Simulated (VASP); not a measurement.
## Single-point calculation of Si35C (part 1 of 2)

The run: single-point calculation of Si35C (defect cell, 36 atoms in the cell). Method and program: Kohn-Sham DFT of a periodic cell, PBE, VASP PAW PBE potentials, recommended, no spin polarisation (VASP 6.6.1).

The structure derives from a Materials Project entry. It belongs to a series of runs on one base structure; here: grid = ENCUT=300 dk=0.45 cell=3x3x2 ISMEAR=0 SIGMA=0.05 LREAL=Auto EDIFF=1e-06.

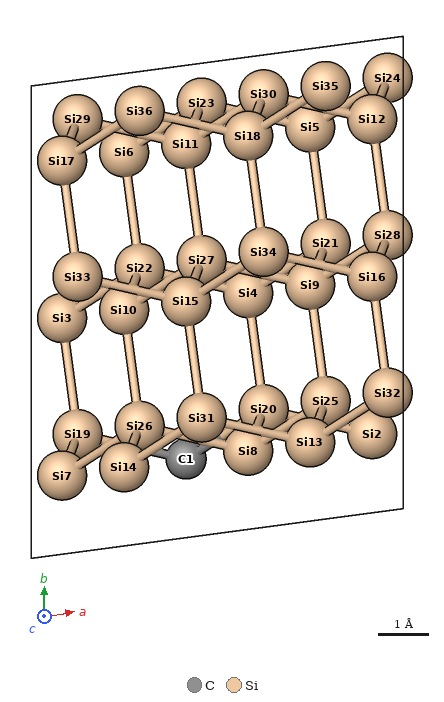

Fig. 1: The structure (ball-and-stick view of the reduced cell, along the c axis; atoms are numbered from 1 in the order of the input). Near neighbours in the crystal (not all of them lie inside the picture): C has 4 Si at 2.36 Å; Si has 4 Si at 2.36 Å; Si has 1 C at 2.36 Å and 3 Si at 2.36 Å.

## Key numbers

- outcome: converged
- electrons treated: 144
- free energy: −195.2365 eV
- Fermi energy: 5.788 eV
- gap on the k-point mesh: 0.44 eV
- pressure: −0.93 GPa
- largest force (length of the vector): 2.323 eV/Å
- hardware: 1 thread of Intel Xeon (Sapphire Rapids), 64 GiB of memory available, shared host

## Notes

Settings chosen away from the usual ones: grid = ENCUT=300 dk=0.45 cell=3x3x2 ISMEAR=0 SIGMA=0.05 LREAL=Auto EDIFF=1e-06. The settings depart from the standard set-up of this series, which can bear on the numbers.

## INCAR
```
ALGO = Fast ; EDIFF = 1E-6
ENCUT = 300 ; GGA = PE
ISIF = 2 ; ISMEAR = 0
LASPH = T ; LCHARG = F
LREAL = Auto ; LWAVE = F
NBANDS = 84 ; NELM = 120
PREC = Accurate ; SIGMA = 0.05
```

## KPOINTS
```
k-points
0
Gamma
  2 2 3
```

## POSCAR
```
Si35C
1.0
    0.0000000000      8.1655535595      8.1655535595
    8.1655535595      0.0000000000      8.1655535595
    5.4437023730      5.4437023730      0.0000000000
C Si
1 35
Direct
    0.1666666667      0.1666666667      0.2500000000
    0.1666666667      0.1666666667      0.7500000000
    0.1666666667      0.5000000000      0.2500000000
    0.1666666667      0.5000000000      0.7500000000
    0.1666666667      0.8333333333      0.2500000000
    0.1666666667      0.8333333333      0.7500000000
    0.5000000000      0.1666666667      0.2500000000
    0.5000000000      0.1666666667      0.7500000000
    0.5000000000      0.5000000000      0.2500000000
    0.5000000000      0.5000000000      0.7500000000
    0.5000000000      0.8333333333      0.2500000000
    0.5000000000      0.8333333333      0.7500000000
    0.8333333333      0.1666666667      0.2500000000
    0.8333333333      0.1666666667      0.7500000000
    0.8333333333      0.5000000000      0.2500000000
    0.8333333333      0.5000000000      0.7500000000
    0.8333333333      0.8333333333      0.2500000000
    0.8333333333      0.8333333333      0.7500000000
    0.2500000000      0.2500000000      0.3750000000
    0.2500000000      0.2500000000      0.8750000000
    0.2500000000      0.5833333333      0.3750000000
    0.2500000000      0.5833333333      0.8750000000
    0.2500000000      0.9166666667      0.3750000000
    0.2500000000      0.9166666667      0.8750000000
    0.5833333333      0.2500000000      0.3750000000
    0.5833333333      0.2500000000      0.8750000000
    0.5833333333      0.5833333333      0.3750000000
    0.5833333333      0.5833333333      0.8750000000
    0.5833333333      0.9166666667      0.3750000000
    0.5833333333      0.9166666667      0.8750000000
    0.9166666667      0.2500000000      0.3750000000
    0.9166666667      0.2500000000      0.8750000000
    0.9166666667      0.5833333333      0.3750000000
    0.9166666667      0.5833333333      0.8750000000
    0.9166666667      0.9166666667      0.3750000000
    0.9166666667      0.9166666667      0.8750000000
```

Launch command:
```bash
cat potpaw_PBE.64/C/POTCAR potpaw_PBE.64/Si/POTCAR > POTCAR
mpirun -np 1 vasp_std > vasp.out
```

## OSZICAR
```
N       E                     dE             d eps       ncg     rms          rms(c)
DAV:   1     0.297742154315E+03    0.29774E+03   -0.40356E+04  1008   0.917E+02
DAV:   2    -0.166468499963E+03   -0.46421E+03   -0.44620E+03  1252   0.166E+02
DAV:   3    -0.197810674614E+03   -0.31342E+02   -0.30838E+02  1216   0.413E+01
DAV:   4    -0.198681678749E+03   -0.87100E+00   -0.86775E+00  1264   0.808E+00
DAV:   5    -0.198704651614E+03   -0.22973E-01   -0.22938E-01  1216   0.126E+00    0.209E+01
RMM:   6    -0.196206070506E+03    0.24986E+01   -0.46625E+00  1095   0.366E+00    0.127E+01
RMM:   7    -0.195184864303E+03    0.10212E+01   -0.22487E+00  1063   0.350E+00    0.281E+00
RMM:   8    -0.195223960397E+03   -0.39096E-01   -0.53151E-01  1131   0.176E+00    0.650E-01
RMM:   9    -0.195233508199E+03   -0.95478E-02   -0.12674E-01  1186   0.838E-01    0.386E-01
RMM:  10    -0.195235386238E+03   -0.18780E-02   -0.24167E-02  1161   0.391E-01    0.210E-01
RMM:  11    -0.195237045512E+03   -0.16593E-02   -0.65556E-03  1209   0.213E-01    0.138E-01
RMM:  12    -0.195236527627E+03    0.51788E-03   -0.72350E-03  1264   0.151E-01    0.672E-02
RMM:  13    -0.195236601484E+03   -0.73857E-04   -0.83530E-04  1256   0.767E-02    0.544E-02
RMM:  14    -0.195236495730E+03    0.10575E-03   -0.22441E-04  1197   0.356E-02    0.255E-02
RMM:  15    -0.195236505295E+03   -0.95654E-05   -0.38000E-04  1243   0.288E-02    0.150E-02
RMM:  16    -0.195236493861E+03    0.11434E-04   -0.29711E-05  1089   0.130E-02    0.890E-03
RMM:  17    -0.195236494281E+03   -0.42034E-06   -0.10419E-05   951   0.694E-03    0.693E-03
RMM:  18    -0.195236495638E+03   -0.13565E-05   -0.23910E-06   773   0.330E-03    0.847E-03
RMM:  19    -0.195236503265E+03   -0.76275E-05   -0.24384E-05  1203   0.637E-03    0.182E-02
RMM:  20    -0.195236497599E+03    0.56658E-05   -0.24340E-06   760   0.272E-03    0.154E-02
RMM:  21    -0.195236492855E+03    0.47445E-05   -0.14493E-05  1050   0.466E-03    0.842E-03
RMM:  22    -0.195236492284E+03    0.57084E-06   -0.11892E-06   629   0.220E-03
   1 F= -.19523649E+03 E0= -.19523649E+03  d E =-.291636E-10
```

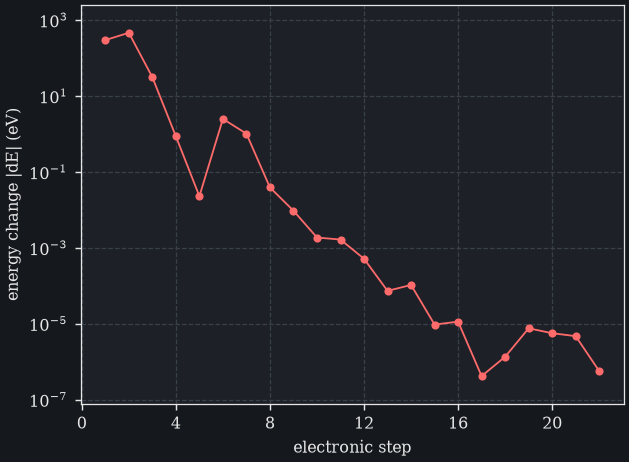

Fig. 2: Convergence of the self-consistent field: energy change |dE| against the electronic step. It takes 22 electronic steps. The density is held fixed in the first few steps, and dE rises again when its update begins.

## Parts of OUTCAR
```
EDIFF = 1E-6
   ENCUT = 300
   GGA = PE
   ISIF = 2
   ISMEAR = 0
   LASPH = T
   LREAL = Auto
   NELM = 120
   PREC = Accurate

 Found      6 irreducible k-points:

 Following reciprocal coordinates:
            Coordinates               Weight
  0.000000  0.000000  0.000000      1.000000
  0.500000  0.000000  0.000000      2.000000
  0.500000  0.500000  0.000000      1.000000
  0.000000  0.000000  0.333333      2.000000
  0.500000  0.000000  0.333333      4.000000
  0.500000  0.500000  0.333333      2.000000
   k-points           NKPTS =      6   k-points in BZ     NKDIM =      6   number of bands    NBANDS=     84
   number of dos      NEDOS =    301   number of ions     NIONS =     36
   total plane-waves  NPLWV = 235200
   dimension x,y,z NGX =    70 NGY =   70 NGZ =   48
   dimension x,y,z NGXF=   140 NGYF=  140 NGZF=   96
   ions per type =               1  35
   NGX,Y,Z   is equivalent  to a cutoff of  10.08, 10.08, 10.37 a.u.
   NGXF,Y,Z  is equivalent  to a cutoff of  20.15, 20.15, 20.73 a.u.
 SYSTEM =  unknown system
   PREC   = accura    normal or accurate (medium, high low for compatibility)
   ISTART =      0    job   : 0-new  1-cont  2-samecut
   ICHARG =      2    charge: 1-file 2-atom 10-const
   ISPIN  =      1    spin polarized calculation?
   LNONCOLLINEAR =      F non collinear calculations
   LSORBIT =      F    spin-orbit coupling
   LASPH  =      T    aspherical Exc in radial PAW
   ENCUT  =  300.0 eV  22.05 Ry    4.70 a.u.  16.31 16.31 10.87*2*pi/ulx,y,z
   NELM   =    120;   NELMIN=  2; NELMDL= -5     # of ELM steps
   EDIFF  = 0.1E-05   stopping-criterion for ELM
   LREAL  =      T    real-space projection
   EDIFFG = 0.1E-04   stopping-criterion for IOM
   NSW    =      0    number of steps for IOM
   IBRION =     -1    ionic relax: 0-MD 1-quasi-New 2-CG
   NFREE  =      0    steps in history (QN), initial steepest desc. (CG)
   ISIF   =      2    stress and relaxation
   ISYM   =      2    0-nonsym 1-usesym 2-fastsym
   POTIM  = 0.5000    time-step for ionic-motion
   TEBEG  =    0.0;   TEEND  =   0.0 temperature during run
   PSTRESS=    0.0 pullay stress
   NELECT =     144.0000    total number of electrons
   NUPDOWN=      -1.0000    fix difference up-down
   EMIN   =  10.00;   EMAX   =-10.00  energy-range for DOS
   EFERMI =   0.00;   METHOD = LEGACY
   ISMEAR =     0;   SIGMA  =   0.05  broadening in eV -4-tet -1-fermi 0-gaus
   EFERMI_NEDOS =   21; number of points for ismear=-14 and -15
   IALGO  =     68    algorithm
   IMIX   =      4    mixing-type and parameters
     AMIX     =   0.40;   BMIX     =  1.00
     AMIX_MAG =   1.60;   BMIX_MAG =  1.00
  volume/ion in A,a.u.               =      20.16       136.08
  Fermi-wavevector in a.u.,A,eV,Ry     =   0.954766  1.804247 12.402783  0.911579
  Thomas-Fermi vector in A             =   2.083543
   LORBIT       =      0    0 simple, 1 ext, 2 COOP (PROOUT), +10 PAW based schemes
   GGA     = PE    functional components
   LHFCALC =     F    Hartree Fock is set to
   AEXX    =    0.0000 exact exchange contribution
   IVDW    =     0    specifies the selected vdW correction
   LEPSILON=     F    determine dielectric tensor
   LRPA    =     F    only Hartree local field effects (RPA)
 non-spin polarized calculation
 RMM-DIIS sequential band-by-band and
 Gauss-broadening in eV      SIGMA  =   0.05
  energy-cutoff  :      300.00
  volume of cell :      725.93
 maximum number of plane-waves:      8635
 NGX is ok and might be reduce to    70
   NGX = 33   NGY = 33   NGZ = 21

 number of electron     143.9999994 magnetization

 Free energy of the ion-electron system (eV)
  ---------------------------------------------------
  ext. energy  EPLUGINS =         0.00000000
  ---------------------------------------------------
  free energy    TOTEN  =      -195.23649228 eV

  energy without entropy =     -195.23649228  energy(sigma->0) =     -195.23649228

 E-fermi :   5.7883     XC(G=0):  -9.3371     alpha+bet :-11.7019

 val. band max:        5.5675804920   @ k =   0.0000   0.0000   0.0000
 cond. band min:       6.0064327732   @ k =   0.0000   0.0000   0.0000
 fundamental gap:      0.4388522812
 Fermi energy:         5.7883458686

 k-point     1 :       0.0000    0.0000    0.0000
  band No.  band energies     occupation
      1      -6.3047      2.00000
      2      -4.9687      2.00000
      3      -4.9674      2.00000
      4      -4.9495      2.00000
      5      -4.9277      2.00000
      6      -4.4744      2.00000
      7      -4.4033      2.00000
      8      -4.2649      2.00000
      9      -4.2181      2.00000
     10      -4.0260      2.00000
     11      -3.4769      2.00000
     12      -3.2826      2.00000
     13      -3.2534      2.00000
     14      -3.2436      2.00000
     15      -3.1283      2.00000
     16      -3.0809      2.00000
     17      -3.0531      2.00000
     18      -3.0385      2.00000
     19      -1.5793      2.00000
     20      -1.2802      2.00000
     21      -1.2290      2.00000
     22      -1.1481      2.00000
     23      -1.1463      2.00000
     24      -1.0288      2.00000
     25      -0.9624      2.00000
     26      -0.9160      2.00000
     27      -0.8872      2.00000
     28      -0.4338      2.00000
     29      -0.3360      2.00000
     30       0.1646      2.00000
     31       0.2902      2.00000
     32       0.3097      2.00000
     33       0.3722      2.00000
     34       0.5203      2.00000
     35       0.6485      2.00000
     36       1.2563      2.00000
     37       1.2636      2.00000
     38       1.6403      2.00000
     39       1.6644      2.00000
     40       1.9965      2.00000
     41       2.0026      2.00000
     42       2.0533      2.00000
     43       2.0655      2.00000
     44       2.5557      2.00000
     45       2.6110      2.00000
     46       2.8754      2.00000
     47       2.9087      2.00000
     48       3.0449      2.00000
     49       3.0532      2.00000
     50       3.0863      2.00000
     51       3.1404      2.00000
     52       3.1865      2.00000
     53       3.1869      2.00000
     54       3.2412      2.00000
     55       3.2580      2.00000
     56       3.4940      2.00000
     57       3.5465      2.00000
     58       4.2970      2.00000
     59       4.3177      2.00000
     60       4.4011      2.00000
     61       4.4030      2.00000
     62       4.5818      2.00000
     63       4.5825      2.00000
     64       4.5895      2.00000
     65       4.5896      2.00000
     66       4.6005      2.00000
     67       4.6027      2.00000
     68       4.6068      2.00000
     69       4.6146      2.00000
     70       5.5616      2.00000
     71       5.5655      2.00000
     72       5.5676      2.00000
     73       6.0064      0.00000
     74       6.3911      0.00000
     75       6.4785      0.00000
     76       6.6579      0.00000
     77       6.6720      0.00000
     78       6.8031      0.00000
     79       6.8820      0.00000
     80       7.1691      0.00000
     81       7.2289      0.00000
     82       7.2903      0.00000
     83       7.3167      0.00000
     84       7.3292      0.00000

 k-point     2 :       0.5000    0.0000    0.0000
  band No.  band energies     occupation
      1      -5.9669      2.00000
      2      -5.9304      2.00000
      3      -5.0370      2.00000
      4      -5.0181      2.00000
      5      -4.3044      2.00000
      6      -4.2199      2.00000
      7      -4.1081      2.00000
      8      -4.0302      2.00000
      9      -4.0158      2.00000
     10      -3.9082      2.00000
     11      -3.8596      2.00000
     12      -3.8479      2.00000
     13      -3.8115      2.00000
     14      -3.3361      2.00000
     15      -3.2411      2.00000
     16      -2.4309      2.00000
     17      -2.1752      2.00000
     18      -2.1569      2.00000
     19      -2.0912      2.00000
     20      -2.0621      2.00000
     21      -2.0145      2.00000
     22      -1.3599      2.00000
     23      -1.1630      2.00000
     24      -0.9936      2.00000
     25      -0.9811      2.00000
     26      -0.9649      2.00000
     27      -0.8787      2.00000
     28      -0.8780      2.00000
     29      -0.4328      2.00000
     30      -0.3425      2.00000
     31      -0.0939      2.00000
     32       0.0097      2.00000
     33       1.0858      2.00000
     34       1.2190      2.00000
     35       1.9764      2.00000
     36       1.9844      2.00000
     37       1.9923      2.00000
     38       1.9940      2.00000
     39       2.0251      2.00000
     40       2.0631      2.00000
     41       2.1145      2.00000
     42       2.1248      2.00000
     43       2.5453      2.00000
     44       2.6018      2.00000
     45       2.7597      2.00000
     46       2.7808      2.00000
     47       2.8034      2.00000
     48       2.8450      2.00000
     49       2.8636      2.00000
     50       2.9100      2.00000
     51       3.0492      2.00000
     52       3.1128      2.00000
     53       3.1594      2.00000
     54       3.2546      2.00000
     55       3.3322      2.00000
     56       3.3724      2.00000
     57       3.6077      2.00000
     58       3.6482      2.00000
     59       3.8240      2.00000
     60       3.8325      2.00000
     61       3.8546      2.00000
     62       3.8641      2.00000
     63       3.8683      2.00000
     64       3.8947      2.00000
     65       4.2978      2.00000
     66       4.3191      2.00000
     67       4.4013      2.00000
     68       4.4038      2.00000
     69       5.1072      2.00000
     70       5.1100      2.00000
     71       5.1591      2.00000
     72       5.1606      2.00000
     73       6.1887      0.00000
     74       6.3839      0.00000
     75       6.6469      0.00000
     76       6.6817      0.00000
     77       6.9094      0.00000
     78       7.3275      0.00000
     79       7.5613      0.00000
     80       7.6053      0.00000
     81       7.6398      0.00000
     82       7.6435      0.00000
     83       7.7233      0.00000
     84       7.9351      0.00000

 k-point     3 :       0.5000    0.5000    0.0000
  band No.  band energies     occupation
      1      -5.8437      2.00000
      2      -5.8126      2.00000
      3      -5.3710      2.00000
      4      -5.3680      2.00000
      5      -4.2942      2.00000
      6      -4.2190      2.00000
      7      -4.0541      2.00000
      8      -3.9312      2.00000
      9      -3.8597      2.00000
     10      -3.8287      2.00000
     11      -3.8268      2.00000
     12      -3.4126      2.00000
     13      -3.2824      2.00000
     14      -3.2505      2.00000
     15      -3.2423      2.00000
     16      -3.0872      2.00000
     17      -3.0575      2.00000
     18      -2.3031      2.00000
     19      -2.1619      2.00000
     20      -1.5087      2.00000
     21      -1.2749      2.00000
     22      -1.2266      2.00000
     23      -1.1145      2.00000
     24      -0.9969      2.00000
     25      -0.9816      2.00000
     26      -0.9660      2.00000
     27      -0.9608      2.00000
     28      -0.9290      2.00000
     29      -0.8738      2.00000
     30      -0.8326      2.00000
     31      -0.4176      2.00000
     32      -0.3269      2.00000
     33       1.6271      2.00000
     34       1.6523      2.00000
     35       1.7747      2.00000
     36       1.9163      2.00000
     37       1.9995      2.00000
     38       2.0012      2.00000
     39       2.0535      2.00000
     40       2.0596      2.00000
     41       2.5477      2.00000
     42       2.6019      2.00000
     43       2.7705      2.00000
     44       2.7736      2.00000
     45       2.7815      2.00000
     46       2.8378      2.00000
     47       2.8537      2.00000
     48       2.8575      2.00000
     49       2.9003      2.00000
     50       2.9384      2.00000
     51       3.0456      2.00000
     52       3.0532      2.00000
     53       3.0970      2.00000
     54       3.1209      2.00000
     55       3.2413      2.00000
     56       3.2521      2.00000
     57       3.4379      2.00000
     58       3.6194      2.00000
     59       3.8108      2.00000
     60       3.8253      2.00000
     61       3.8406      2.00000
     62       3.8914      2.00000
     63       4.2970      2.00000
     64       4.3163      2.00000
     65       4.3949      2.00000
     66       4.3959      2.00000
     67       4.4011      2.00000
     68       4.4038      2.00000
     69       4.4380      2.00000
     70       4.4454      2.00000
     71       5.0087      2.00000
     72       5.0307      2.00000
     73       6.1748      0.00000
     74       6.3765      0.00000
     75       6.5794      0.00000
     76       6.6581      0.00000
     77       6.6729      0.00000
     78       6.8054      0.00000
```
